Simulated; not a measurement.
**C5H8O2: single points with varied inputs**

How do the results and run time of C5H8O2 respond when the settings are drawn wide?

The runs use an electronic-structure code, Gaussian basis; the settings change from run to run.

## Step 1: The molecule

An earlier PBE0-D4 in a triple-zeta def2 set relaxation fixed the geometry.

SMILES `COC(=O)C1CC1`, 15 atoms, charge 0, spin multiplicity 1.

Atoms are counted from 1 here; the program's logs count them from 0.

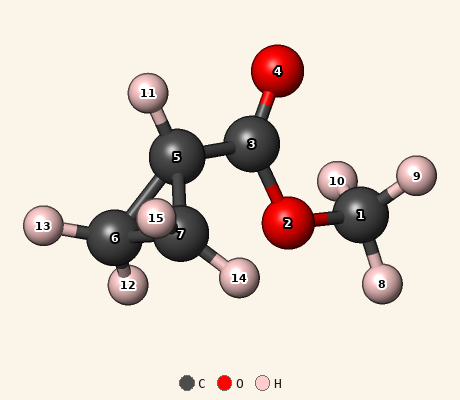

The geometry (carbon dark grey, oxygen red, hydrogen pink); atoms are numbered from 1 in the order of the file.

## Step 2: wB97/cc-pVTZ

Set apart from the defaults: charge +1, multiplicity 2.

Input file in.yaml:

```yaml
crystal:
  periodic: [false, false, false]
  atoms:
    - {symbol: C, position_ang: [-0.729503, -0.775399, 2.244037]}
    - {symbol: O, position_ang: [-0.379499, -0.120984, 1.031194]}
    - {symbol: C, position_ang: [0.139654, -0.917237, 0.081703]}
    - {symbol: O, position_ang: [0.302212, -2.099812, 0.232685]}
    - {symbol: C, position_ang: [0.481822, -0.179270, -1.150120]}
    - {symbol: C, position_ang: [-0.366193, 0.981973, -1.605264]}
    - {symbol: C, position_ang: [0.995453, 1.236791, -1.074417]}
    - {symbol: H, position_ang: [-1.125245, -0.000679, 2.897404]}
    - {symbol: H, position_ang: [0.146088, -1.244249, 2.695296]}
    - {symbol: H, position_ang: [-1.482980, -1.543461, 2.063653]}
    - {symbol: H, position_ang: [0.899037, -0.825449, -1.910136]}
    - {symbol: H, position_ang: [-1.208540, 1.244852, -0.979767]}
    - {symbol: H, position_ang: [-0.534492, 1.068122, -2.670948]}
    - {symbol: H, position_ang: [1.078624, 1.672864, -0.088098]}
    - {symbol: H, position_ang: [1.783576, 1.501926, -1.767232]}
basis:
  gaussian: {orbitals: cc-pVTZ}
total_charge: 1
magnetization: {spin_polarized: true, initial_magnetization: 1}
hamiltonian: {xc: {name: wB97}}
```

Command:

```
> dft run in.yaml --threads 2 --pin off --events-out ev --progress --plain --max-ram 22528MiB --backend cuda --devices 0, --max-vram 18GiB
```

What it wrote:

```text
Functional definition: wB97
  name "wB97"
  cite "Chai & Head-Gordon, J. Chem. Phys. 128, 084106 (2008) doi:10.1063/1.2834918"
  cite "Becke, J. Chem. Phys. 107, 8554 (1997) doi:10.1063/1.475007"
  parameter omega = 0.4/bohr
  parameter cx1 = 1.13116
  parameter cx2 = -2.74915
  parameter cx3 = 12.0900
  parameter cx4 = -5.71642
  parameter css1 = -2.55352
  parameter css2 = 11.8926
  parameter css3 = -26.9452
  parameter css4 = 17.0927
  parameter cos1 = 3.99051
  parameter cos2 = -17.0066
  parameter cos3 = 1.07292
  parameter cos4 = 8.88211
  # The coefficients of nought are those of the uniform gas.
  exchange = spin_sum(e_x_unif_sr(omega)*poly(b97_u_x, 1, cx1, cx2, cx3, cx4)) + exact_x_lr(omega)
  correlation = spin_sum(e_c_pw_same_spin*poly(b97_u_same, 1, css1, css2, css3, css4))
      + integral(e_c_pw_opposite_spin*poly(b97_u_opposite, 1, cos1, cos2, cos3, cos4))
1634 factors; their error is unknown
516 factors; integrals over basis functions are off by at most 1.9e-5 eV
mean field evaluation 1: about -9391.7653 eV, gradient 4.6e1 eV
mean field evaluation 2: about -9393.3864 eV, gradient 4.5e1 eV
mean field evaluation 4: about -9399.7983 eV, gradient 3.2e0 eV
mean field evaluation 8: about -9399.9327 eV, gradient 8.2e-1 eV
mean field evaluation 16: about -9400.3429 eV, gradient 3.1e0 eV
mean field evaluation 32: about -9400.1828 eV, gradient 6.1e0 eV
mean field -9400.81235279 eV, -345.4734818654 hartree, gradient 2.5e-5 eV, S^2 0.756978; 4 other end points of the search recorded, 0 dependent functions left out
reference -9400.81234210 eV, -345.4734814726 hartree; 27, 26 occupied and 295, 296 virtual orbitals, 1634 factors
Total energy: -9400.81234210 eV, -345.4734814726 hartree
```

Wall time 7 s (1 × H100 (card shared with other runs) with 2 threads of AMD EPYC 7R13, shared host); peak host memory 1.1 GiB.

⟨S²⟩ 0.757.

## Step 3: BLYP/def2-mTZVP

Set apart from the defaults: charge -1, multiplicity 2, restricted open-shell orbitals, coordinates scaled by 1.05, density fitting with cc-pVTZ-jkfit, a point charge of 2.00 e beside it, D4 dispersion.

Input file in.yaml:

```yaml
crystal:
  periodic: [false, false, false]
  atoms:
    - {symbol: C, position_ang: [-0.765979, -0.814169, 2.356239]}
    - {symbol: O, position_ang: [-0.398474, -0.127033, 1.082754]}
    - {symbol: C, position_ang: [0.146636, -0.963098, 0.085788]}
    - {symbol: O, position_ang: [0.317323, -2.204803, 0.244320]}
    - {symbol: C, position_ang: [0.505913, -0.188234, -1.207626]}
    - {symbol: C, position_ang: [-0.384503, 1.031072, -1.685527]}
    - {symbol: C, position_ang: [1.045226, 1.298630, -1.128137]}
    - {symbol: H, position_ang: [-1.181507, -0.000713, 3.042274]}
    - {symbol: H, position_ang: [0.153392, -1.306461, 2.830061]}
    - {symbol: H, position_ang: [-1.557129, -1.620634, 2.166835]}
    - {symbol: H, position_ang: [0.943989, -0.866721, -2.005643]}
    - {symbol: H, position_ang: [-1.268967, 1.307094, -1.028755]}
    - {symbol: H, position_ang: [-0.561217, 1.121529, -2.804496]}
    - {symbol: H, position_ang: [1.132555, 1.756507, -0.092503]}
    - {symbol: H, position_ang: [1.872755, 1.577023, -1.855593]}
basis:
  gaussian: {orbitals: def2-mTZVP, fitting: {mean_field: cc-pVTZ-jkfit}, point_charges: [{charge: 2.00, position_ang: [5.824, -0.528, -0.393]}]}
total_charge: -1
magnetization: {spin_polarized: false, initial_magnetization: 1}
hamiltonian: {xc: {name: BLYP}, dispersion: d4}
output: {forces: true}
```

Command:

```
> dft run in.yaml --threads 2 --pin off --events-out ev --progress --plain --max-ram 22528MiB --backend cpu
```

What it wrote:

```text
Functional definition: BLYP
  name "BLYP"
  cite "Becke, Phys. Rev. A 38, 3098 (1988) doi:10.1103/PhysRevA.38.3098"
  cite "Lee, Yang & Parr, Phys. Rev. B 37, 785 (1988) doi:10.1103/PhysRevB.37.785"
  parameter beta = 0.0042
  parameter a = 0.04918
  parameter b = 0.132
  parameter c = 0.2533
  parameter d = 0.349
  exchange = b88_x(beta = beta)
  correlation = lyp_c(a = a, b = b, c = c, d = d)
793 factors; integrals over basis functions are off by at most 1.9e-1 eV
mean field evaluation 1: about -9398.4154 eV, gradient 7.5e1 eV
mean field evaluation 2: about -9398.4175 eV, gradient 7.5e1 eV
mean field evaluation 4: about -9408.4029 eV, gradient 4.0e1 eV
mean field evaluation 8: about -9411.7385 eV, gradient 7.3e0 eV
mean field evaluation 16: about -9411.9808 eV, gradient 2.1e-2 eV
mean field evaluation 32: about -9411.8390 eV, gradient 4.0e0 eV
mean field evaluation 64: about -9391.8599 eV, gradient 6.6e1 eV
mean field evaluation 96: about -9411.9514 eV, gradient 7.9e-1 eV
mean field -9411.98077339 eV, -345.8839137524 hartree, gradient 7.2e-5 eV, S^2 0.750000; 8 other end points of the search recorded, 0 dependent functions left out
the calculation of the forces begins
reference -9411.98120903 eV, -345.8839297617 hartree; 28, 27 occupied and 139, 140 virtual orbitals, 793 factors
Total energy: -9412.70825473 eV, -345.9106481984 hartree
Atom 0 at    -0.765979    -0.814169     2.356239 Å, force    -0.147020    -0.043172    -0.277073 eV/Å
Atom 1 at    -0.398474    -0.127033     1.082754 Å, force    -0.562603    -0.247122     1.301083 eV/Å
Atom 2 at     0.146636    -0.963098     0.085788 Å, force     1.053401     0.481709    -1.621600 eV/Å
Atom 3 at     0.317323    -2.204803     0.244320 Å, force     0.155754    -0.269270     0.177390 eV/Å
Atom 4 at     0.505913    -0.188234    -1.207626 Å, force    -0.403399     0.218223     0.996377 eV/Å
Atom 5 at    -0.384503     1.031072    -1.685527 Å, force     0.155206     0.007689     0.166688 eV/Å
Atom 6 at     1.045226     1.298630    -1.128137 Å, force    -0.725202    -0.624695     0.025475 eV/Å
Atom 7 at    -1.181507    -0.000713     3.042274 Å, force     0.508127    -0.921176    -0.887511 eV/Å
Atom 8 at     0.153392    -1.306461     2.830061 Å, force    -0.978381     0.519907    -0.516973 eV/Å
Atom 9 at    -1.557129    -1.620634     2.166835 Å, force     0.962103     0.932711     0.255173 eV/Å
Atom 10 at     0.943989    -0.866721    -2.005643 Å, force    -0.388879     0.737075     0.781552 eV/Å
Atom 11 at    -1.268967     1.307094    -1.028755 Å, force     1.056135    -0.315473    -0.835240 eV/Å
Atom 12 at    -0.561217     1.121529    -2.804496 Å, force     0.240743    -0.043968     1.361712 eV/Å
Atom 13 at     1.132555     1.756507    -0.092503 Å, force    -0.086271    -0.472367    -1.092895 eV/Å
Atom 14 at     1.872755     1.577023    -1.855593 Å, force     0.238206    -0.131978     0.310362 eV/Å
Dipole moment:    -1.361391     0.098955     0.751129 e Å
```

It took 21 s on 2 threads of AMD EPYC 7R13, shared host.

Largest force 1.993 eV/Å.

## Step 4: CAM-B3LYP/6-31++G**

Options: the search for lower states set to full.

Input file in.yaml:

```yaml
crystal:
  periodic: [false, false, false]
  atoms:
    - {symbol: C, position_ang: [-0.729503, -0.775399, 2.244037]}
    - {symbol: O, position_ang: [-0.379499, -0.120984, 1.031194]}
    - {symbol: C, position_ang: [0.139654, -0.917237, 0.081703]}
    - {symbol: O, position_ang: [0.302212, -2.099812, 0.232685]}
    - {symbol: C, position_ang: [0.481822, -0.179270, -1.150120]}
    - {symbol: C, position_ang: [-0.366193, 0.981973, -1.605264]}
    - {symbol: C, position_ang: [0.995453, 1.236791, -1.074417]}
    - {symbol: H, position_ang: [-1.125245, -0.000679, 2.897404]}
    - {symbol: H, position_ang: [0.146088, -1.244249, 2.695296]}
    - {symbol: H, position_ang: [-1.482980, -1.543461, 2.063653]}
    - {symbol: H, position_ang: [0.899037, -0.825449, -1.910136]}
    - {symbol: H, position_ang: [-1.208540, 1.244852, -0.979767]}
    - {symbol: H, position_ang: [-0.534492, 1.068122, -2.670948]}
    - {symbol: H, position_ang: [1.078624, 1.672864, -0.088098]}
    - {symbol: H, position_ang: [1.783576, 1.501926, -1.767232]}
basis:
  gaussian: {orbitals: "6-31++G**"}
hamiltonian: {xc: {name: CAM-B3LYP}}
scf: {lower_state_search: full}
```

Launched as before.

What it wrote:

```text
Functional definition: CAM-B3LYP
  name "CAM-B3LYP"
  cite "Yanai, Tew & Handy, Chem. Phys. Lett. 393, 51 (2004) doi:10.1016/j.cplett.2004.06.011"
  cite "Iikura, Tsuneda, Yanai & Hirao, J. Chem. Phys. 115, 3540 (2001) doi:10.1063/1.1383587"
  cite "Becke, Phys. Rev. A 38, 3098 (1988) doi:10.1103/PhysRevA.38.3098"
  cite "Lee, Yang & Parr, Phys. Rev. B 37, 785 (1988) doi:10.1103/PhysRevB.37.785"
  cite "Vosko, Wilk & Nusair, Can. J. Phys. 58, 1200 (1980) doi:10.1139/p80-159"
  parameter alpha = 0.19
  parameter beta = 0.46
  parameter omega = 0.33/bohr
  parameter ac = 0.81
  # Exact exchange under (alpha + beta erf(omega r))/r, Becke's under what is left of 1/r.
  exchange = (1 - alpha - beta)*b88_x + beta*b88_x_sr(omega) + alpha*exact_x + beta*exact_x_lr(omega)
  correlation = (1 - ac)*vwn5_c + ac*lyp_c
1766 factors; their error is unknown
498 factors; integrals over basis functions are off by at most 1.7e-5 eV
mean field evaluation 1: about -9395.4669 eV, gradient 6.8e1 eV
mean field evaluation 2: about -9395.9246 eV, gradient 7.0e1 eV
mean field evaluation 4: about -9405.2537 eV, gradient 4.2e0 eV
mean field evaluation 8: about -9405.2863 eV, gradient 9.5e-2 eV
mean field evaluation 16: about -9405.2200 eV, gradient 9.7e-5 eV
mean field -9405.22003000 eV, -345.6354610156 hartree, gradient 4.1e-5 eV, S^2 0.000000; 0 other end points of the search recorded, 0 dependent functions left out
reference -9405.22021723 eV, -345.6354678960 hartree; 27, 27 occupied and 154, 154 virtual orbitals, 1766 factors
Total energy: -9405.22021723 eV, -345.6354678960 hartree
```

It took 6 s on 2 threads of AMD EPYC 7R13, shared host.

## Step 5: RPBE/def2-TZVPD

This run has the search for lower states set to full.

Edit in.yaml of step 4 so:

```diff
@@ -19,4 +19,4 @@
 basis:
-  gaussian: {orbitals: "6-31++G**"}
-hamiltonian: {xc: {name: CAM-B3LYP}}
+  gaussian: {orbitals: def2-TZVPD}
+hamiltonian: {xc: {name: RPBE}}
 scf: {lower_state_search: full}
```

Command:

```
> dft run in.yaml --threads 2 --pin off --events-out ev --progress --plain --max-ram 22528MiB --backend cuda --devices 0, --max-vram 18GiB
```

What it wrote:

```text
Functional definition: RPBE
  name "RPBE"
  cite "Hammer, Hansen & Nørskov, Phys. Rev. B 59, 7413 (1999) doi:10.1103/PhysRevB.59.7413"
  cite "Perdew, Burke & Ernzerhof, Phys. Rev. Lett. 77, 3865 (1996) doi:10.1103/PhysRevLett.77.3865"
  parameter kappa = 0.804
  parameter beta = 0.06672455060314922
  exchange = rpbe_x(kappa = kappa, mu = beta*pi^2/3)
  correlation = pbe_c(beta = beta)
1646 factors; their error is unknown
mean field evaluation 1: about -9396.9192 eV, gradient 8.6e1 eV
mean field evaluation 2: about -9367.2736 eV, gradient 1.4e2 eV
mean field evaluation 4: about -9412.1517 eV, gradient 2.1e1 eV
mean field evaluation 8: about -9412.9415 eV, gradient 1.9e-1 eV
mean field evaluation 16: about -9412.8736 eV, gradient 7.0e-4 eV
mean field -9412.87361665 eV, -345.9167251368 hartree, gradient 5.3e-5 eV, S^2 0.000000; 0 other end points of the search recorded, 0 dependent functions left out
reference -9412.87367644 eV, -345.9167273341 hartree; 27, 27 occupied and 310, 310 virtual orbitals, 1646 factors
Total energy: -9412.87367644 eV, -345.9167273341 hartree
```

Wall time 2 s (1 × H100 (card shared with other runs) with 2 threads of AMD EPYC 7R13, shared host); peak host memory 0.89 GiB.

## Step 6: r2SCAN0/aug-cc-pVTZ

Set apart from the defaults: coordinates scaled by 1.12, D3(BJ) dispersion.

Input file in.yaml:

```yaml
crystal:
  periodic: [false, false, false]
  atoms:
    - {symbol: C, position_ang: [-0.817044, -0.868447, 2.513322]}
    - {symbol: O, position_ang: [-0.425039, -0.135502, 1.154937]}
    - {symbol: C, position_ang: [0.156412, -1.027305, 0.091507]}
    - {symbol: O, position_ang: [0.338478, -2.351790, 0.260608]}
    - {symbol: C, position_ang: [0.539641, -0.200782, -1.288135]}
    - {symbol: C, position_ang: [-0.410137, 1.099810, -1.797896]}
    - {symbol: C, position_ang: [1.114907, 1.385205, -1.203347]}
    - {symbol: H, position_ang: [-1.260274, -0.000760, 3.245093]}
    - {symbol: H, position_ang: [0.163618, -1.393559, 3.018732]}
    - {symbol: H, position_ang: [-1.660937, -1.728676, 2.311291]}
    - {symbol: H, position_ang: [1.006921, -0.924502, -2.139353]}
    - {symbol: H, position_ang: [-1.353565, 1.394234, -1.097339]}
    - {symbol: H, position_ang: [-0.598632, 1.196297, -2.991462]}
    - {symbol: H, position_ang: [1.208058, 1.873608, -0.098670]}
    - {symbol: H, position_ang: [1.997606, 1.682157, -1.979300]}
basis:
  gaussian: {orbitals: aug-cc-pVTZ}
hamiltonian: {xc: {name: r2SCAN0}, dispersion: d3bj}
output: {forces: true}
```

Launched as before.

What it wrote:

```text
Warning: the engine holds no damping parameters fitted to this dispersion correction and functional, so the run takes those fitted to r2scan0 beside the three-body term, which d3bj leaves out (hamiltonian.dispersion, under Limitations)
Functional definition: r2SCAN0
  name "r2SCAN0"
  cite "Bursch, Neugebauer, Ehlert & Grimme, J. Chem. Phys. 156, 134105 (2022) doi:10.1063/5.0086040"
  cite "Furness, Kaplan, Ning, Perdew & Sun, J. Phys. Chem. Lett. 11, 8208 (2020) doi:10.1021/acs.jpclett.0c02405"
  cite "Furness, Kaplan, Ning, Perdew & Sun, J. Phys. Chem. Lett. 11, 9248 (2020) doi:10.1021/acs.jpclett.0c03077"
  parent r2scan
  parameter a = 0.25
  parameter k0 = 0.174
  parameter k1 = 0.065
  parameter a1 = 4.9479
  exchange = (1 - a)*r2scan_x(k0 = k0, k1 = k1, a1 = a1) + a*exact_x
  correlation = r2scan_c
1935 factors; their error is unknown
mean field evaluation 1: about -9392.3977 eV, gradient 6.4e1 eV
mean field evaluation 2: about -9383.0677 eV, gradient 9.5e1 eV
mean field evaluation 4: about -9400.8503 eV, gradient 6.4e0 eV
mean field evaluation 8: about -9400.9328 eV, gradient 3.1e-1 eV
mean field evaluation 16: about -9400.8957 eV, gradient 5.4e-4 eV
mean field -9400.89570225 eV, -345.4765449018 hartree, gradient 6.9e-5 eV, S^2 0.000000; 0 other end points of the search recorded, 0 dependent functions left out
the calculation of the forces begins
reference -9400.89572205 eV, -345.4765456293 hartree; 27, 27 occupied and 479, 479 virtual orbitals, 1935 factors
Total energy: -9400.98815284 eV, -345.4799423982 hartree
Atom 0 at    -0.817044    -0.868447     2.513322 Å, force     0.075825    -0.420601     0.006617 eV/Å
Atom 1 at    -0.425039    -0.135502     1.154937 Å, force     0.961181    -4.034799    -0.525994 eV/Å
Atom 2 at     0.156412    -1.027305     0.091507 Å, force     0.191231    -4.046178     1.455989 eV/Å
Atom 3 at     0.338478    -2.351790     0.260608 Å, force    -1.267493     8.960744    -1.052755 eV/Å
Atom 4 at     0.539641    -0.200782    -1.288135 Å, force    -0.283981     1.286145     0.109893 eV/Å
Atom 5 at    -0.410137     1.099810    -1.797896 Å, force     1.560873    -0.653229     0.879493 eV/Å
Atom 6 at     1.114907     1.385205    -1.203347 Å, force    -1.440844    -1.214968    -0.290562 eV/Å
Atom 7 at    -1.260274    -0.000760     3.245093 Å, force     1.298687    -2.225836    -2.294036 eV/Å
Atom 8 at     0.163618    -1.393559     3.018732 Å, force    -2.603294     1.546893    -1.604214 eV/Å
Atom 9 at    -1.660937    -1.728676     2.311291 Å, force     2.364758     2.459204     0.321888 eV/Å
Atom 10 at     1.006921    -0.924502    -2.139353 Å, force    -1.348730     2.013465     2.493121 eV/Å
Atom 11 at    -1.353565     1.394234    -1.097339 Å, force     2.762511    -0.885545    -1.866163 eV/Å
Atom 12 at    -0.598632     1.196297    -2.991462 Å, force     0.653882    -0.356528     3.352504 eV/Å
Atom 13 at     1.208058     1.873608    -0.098670 Å, force    -0.387017    -1.474928    -3.094062 eV/Å
Atom 14 at     1.997606     1.682157    -1.979300 Å, force    -2.537589    -0.953839     2.108280 eV/Å
Dipole moment:    -0.104440     0.537063     0.010406 e Å
```

It took 3.6 s on 1 × H100 (card shared with other runs) with 2 threads of AMD EPYC 7R13, shared host; peak host memory 1.2 GiB.

Largest force 9.111 eV/Å, dipole 2.63 D.

## Step 7: PBE0-DH/def2-TZVP

Set apart from the defaults: multiplicity 3, the search for lower states set to off.

Input file in.yaml:

```yaml
crystal:
  periodic: [false, false, false]
  atoms:
    - {symbol: C, position_ang: [-0.729503, -0.775399, 2.244037]}
    - {symbol: O, position_ang: [-0.379499, -0.120984, 1.031194]}
    - {symbol: C, position_ang: [0.139654, -0.917237, 0.081703]}
    - {symbol: O, position_ang: [0.302212, -2.099812, 0.232685]}
    - {symbol: C, position_ang: [0.481822, -0.179270, -1.150120]}
    - {symbol: C, position_ang: [-0.366193, 0.981973, -1.605264]}
    - {symbol: C, position_ang: [0.995453, 1.236791, -1.074417]}
    - {symbol: H, position_ang: [-1.125245, -0.000679, 2.897404]}
    - {symbol: H, position_ang: [0.146088, -1.244249, 2.695296]}
    - {symbol: H, position_ang: [-1.482980, -1.543461, 2.063653]}
    - {symbol: H, position_ang: [0.899037, -0.825449, -1.910136]}
    - {symbol: H, position_ang: [-1.208540, 1.244852, -0.979767]}
    - {symbol: H, position_ang: [-0.534492, 1.068122, -2.670948]}
    - {symbol: H, position_ang: [1.078624, 1.672864, -0.088098]}
    - {symbol: H, position_ang: [1.783576, 1.501926, -1.767232]}
basis:
  gaussian: {orbitals: def2-TZVP}
magnetization: {spin_polarized: true, initial_magnetization: 2}
hamiltonian: {xc: {name: PBE0-DH}}
scf: {lower_state_search: off}
output: {forces: true}
```

Command:

```
> dft run in.yaml --threads 2 --pin off --events-out ev --progress --plain --max-ram 22528MiB --backend cpu
```

What it wrote:

```text
Functional definition: PBE0-DH
  name "PBE0-DH"
  cite "Brémond & Adamo, J. Chem. Phys. 135, 024106 (2011) doi:10.1063/1.3604569"
  cite "Perdew, Burke & Ernzerhof, Phys. Rev. Lett. 77, 3865 (1996) doi:10.1103/PhysRevLett.77.3865"
  parameter a = 1/2
  parameter c = 1/8
  exchange = (1 - a)*pbe_x + a*exact_x
  correlation = (1 - c)*pbe_c + c*(mp2_os + mp2_ss)
these checks for a lower state are left out or cut short: starts, cluster_reference, orbital_swaps, neighbouring_geometries, increment
1808 factors; integrals over basis functions are off by at most 1.2e-3 eV
mean field evaluation 1: about -9380.6983 eV, gradient 4.4e1 eV
mean field evaluation 2: about -9380.9352 eV, gradient 4.4e1 eV
mean field evaluation 4: about -9389.5616 eV, gradient 1.4e1 eV
mean field evaluation 8: about -9391.3100 eV, gradient 2.2e0 eV
mean field evaluation 16: about -9391.5523 eV, gradient 3.1e-1 eV
mean field evaluation 32: about -9391.5624 eV, gradient 1.3e-4 eV
mean field -9391.56240585 eV, -345.1335525852 hartree, gradient 4.4e-6 eV, S^2 2.012641; 0 other end points of the search recorded, 0 dependent functions left out
7 core orbitals not correlated: weight in the atoms' cores, before any rotation towards them, 1.000 or more for the frozen orbitals, at most 0.000 for the correlated occupied ones
reference -9391.56242823 eV, -345.1335534079 hartree; 21, 19 occupied and 237, 239 virtual orbitals, 1808 factors
second order -40.52225373 eV of doubles, -0.00000000 eV of singles
the calculation of the forces begins
Total energy: -9396.62770995 eV, -345.3196990776 hartree
Atom 0 at    -0.729503    -0.775399     2.244037 Å, force     0.078055     0.250165    -0.324728 eV/Å
Atom 1 at    -0.379499    -0.120984     1.031194 Å, force    -0.745374     0.113643     1.863792 eV/Å
Atom 2 at     0.139654    -0.917237     0.081703 Å, force    -0.592183     8.629901    -2.632349 eV/Å
Atom 3 at     0.302212    -2.099812     0.232685 Å, force     1.132630    -8.370311     1.116032 eV/Å
Atom 4 at     0.481822    -0.179270    -1.150120 Å, force     0.055068    -0.516501     0.107207 eV/Å
Atom 5 at    -0.366193     0.981973    -1.605264 Å, force    -0.467881    -0.313047    -0.289427 eV/Å
Atom 6 at     0.995453     1.236791    -1.074417 Å, force     0.609392    -0.111595     0.130519 eV/Å
Atom 7 at    -1.125245    -0.000679     2.897404 Å, force     0.040881    -0.146775    -0.035656 eV/Å
Atom 8 at     0.146088    -1.244249     2.695296 Å, force    -0.012688     0.062661     0.090064 eV/Å
Atom 9 at    -1.482980    -1.543461     2.063653 Å, force    -0.068438     0.051231     0.067296 eV/Å
Atom 10 at     0.899037    -0.825449    -1.910136 Å, force     0.006841     0.173812    -0.100993 eV/Å
Atom 11 at    -1.208540     1.244852    -0.979767 Å, force     0.103575     0.023579    -0.041969 eV/Å
Atom 12 at    -0.534492     1.068122    -2.670948 Å, force    -0.028493     0.082241     0.082431 eV/Å
Atom 13 at     1.078624     1.672864    -0.088098 Å, force    -0.050865    -0.005271    -0.102154 eV/Å
Atom 14 at     1.783576     1.501926    -1.767232 Å, force    -0.060521     0.076267     0.069934 eV/Å
Dipole moment:    -0.064353     0.049868     0.141764 e Å
Checks for a lower state left out: starts, cluster_reference, orbital_swaps, neighbouring_geometries, increment
```

It took 69 s on 2 threads of AMD EPYC 7R13, shared host; peak memory 1.5 GiB.

Largest force 9.042 eV/Å, dipole 0.79 D, ⟨S²⟩ 2.013.

[end of part 1 of 2]
